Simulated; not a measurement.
# Neighbours in EuO, shell by shell

EuO, cubic, space group Fm3̄m (No. 225), a = 4.966 Å. The picture shows the structure after relaxing cell and atoms with PBEsol.

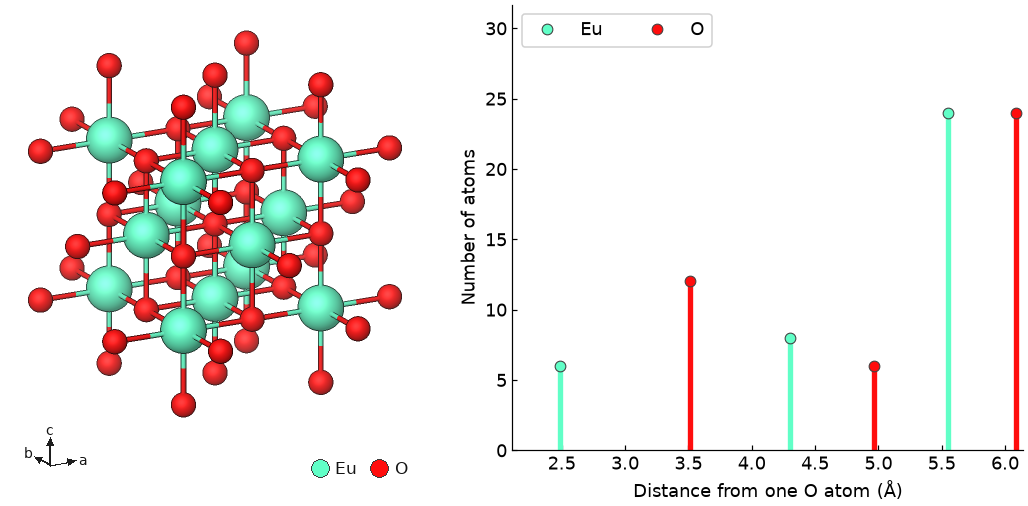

Counting outward from one O, the atoms come in shells: 6 Eu at 2.48 Å, 12 O at 3.51 Å, 8 Eu at 4.30 Å and 6 O at 4.97 Å. A pair distribution function has its peaks at these distances, each broadened by the atoms' motion. The nearest other O atoms lie 3.51 Å away, 1.41 times as far as the first shell.

```
distance (Å)  element  atoms
       2.483       Eu      6
       3.512        O     12
       4.301       Eu      8
       4.966        O      6
       5.553       Eu     24
       6.083        O     24
```

Run time: 66 s on 1 thread of Arm Neoverse V2, shared host (cell relaxation, PBEsol, spin-polarised, EuO, 2 atoms, k-mesh 13×13×13, cutoff 420 eV).
